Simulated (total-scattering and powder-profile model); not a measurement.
# Sr₂Bi₂O₅: the same G(r) from short and from long data

Sr₂Bi₂O₅ in the orthorhombic space group Pnma; a = 14.326 Å, b = 6.208 Å and c = 7.675 Å (computed by DFT). G(r) was computed from the structure for neutrons, with the data cut at Q = 8, 16 and 25 Å⁻¹.

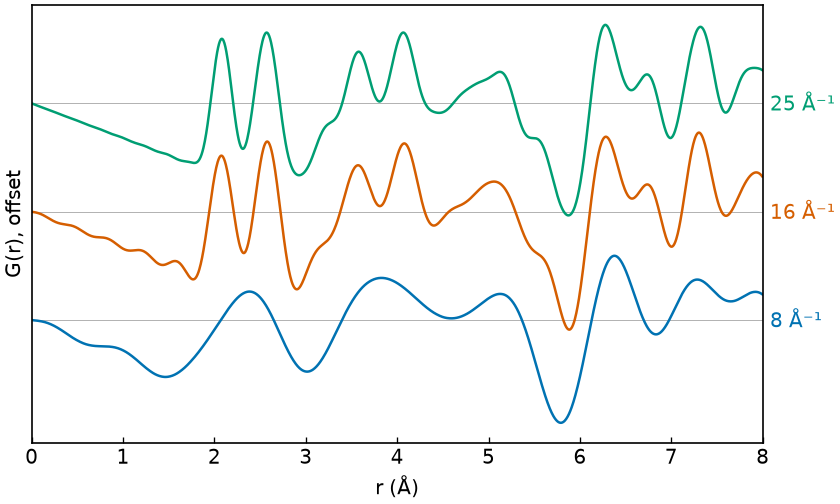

Two distances can be told apart only if they differ by about π/Q_max, which is 0.39 Å at 8 Å⁻¹ and 0.13 Å at 25 Å⁻¹. Thermal motion sets another limit: the pairs at the first distance alone give a peak about 0.24 Å wide, however far the data go. The cut also leaves ripples around every peak, with a period of about 2π/Q_max, 0.79 Å in the lowest curve. They are no distances, though they look like small peaks. Whether Sr₂Bi₂O₅ takes this structure at room conditions isn't tested here.
